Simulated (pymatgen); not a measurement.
# ScOF: powder lines when the lattice is scaled

ScOF (space group P2₁/c, No. 14); a = 5.167 Å, b = 5.147 Å, c = 5.248 Å and β = 99.7°. Kinematic patterns for Cu Kα radiation (1.5418 Å), computed for this cell and for copies with all axes scaled by −2.0 % and −1.0 %.

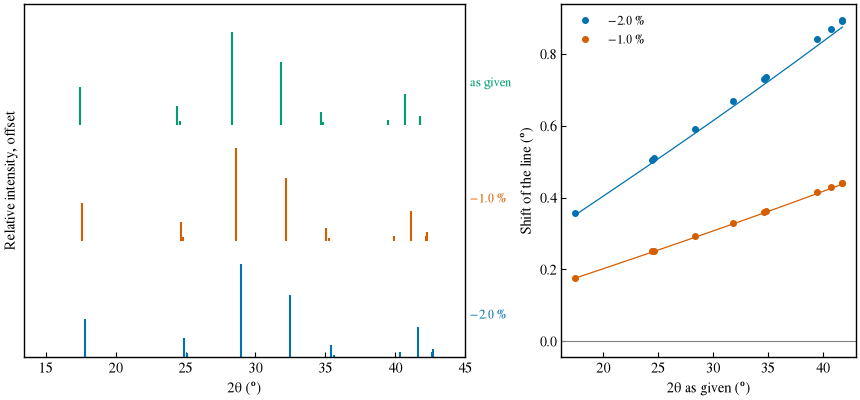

When every axis shrinks by 2.0 %, (100) at 17.41° moves by 0.36° and (121̄) at 41.80° by 0.89°. Differentiating Bragg's law gives Δ(2θ) = −2 tan θ · Δd/d (the curves on the right), so the same strain shifts lines at high angles most. That's why lattice constants are best taken from them.

Run times and hardware (pymatgen, X-ray powder pattern, ScOF): 3 runs, 1.5 to 1.6 s each, on 1 thread of Arm Neoverse V1, shared host.
